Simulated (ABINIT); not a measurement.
# The band structure of MgTe

MgTe, cubic, space group F4̄3m (No. 216), a = 6.464 Å. The bands below were computed with LDA in ABINIT (a plane-wave cutoff of 1061 eV). Dots are the computed points. Zero is the top of the valence band.

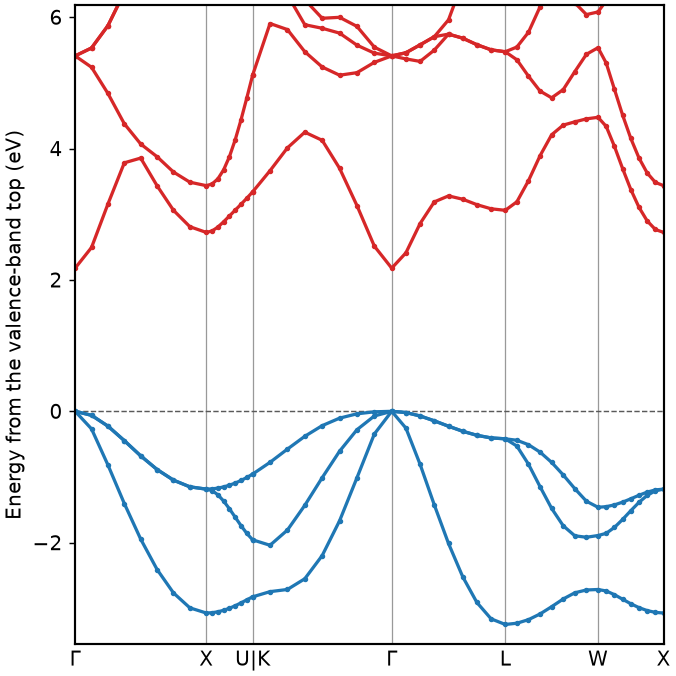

**Where on the path does the valence band peak?** At Γ.

**Where is the bottom of the conduction band?** At Γ.

**Is the gap on this path direct, and how large is it?** Direct, 2.18 eV.

LDA as a rule gives too small a gap, so the measured one is probably larger. The run leaves out spin–orbit coupling, which for Te splits and shifts bands noticeably. MgTe normally takes another structure (P6₃mc).

Wall times in the study that this comes from, which may hold more runs than are used here (ABINIT, LDA, MgTe, 2 atoms, cutoff 39 Ha), all on 4 MPI ranks of Arm Neoverse V1, shared host:

| run | k-mesh | wall time |
| --- | --- | --- |
| SCF | 6×6×6 | 20 s |
| bands | – | 24 s |

Each time is that of one step. Some steps read the files of earlier runs, which need not all be listed here.
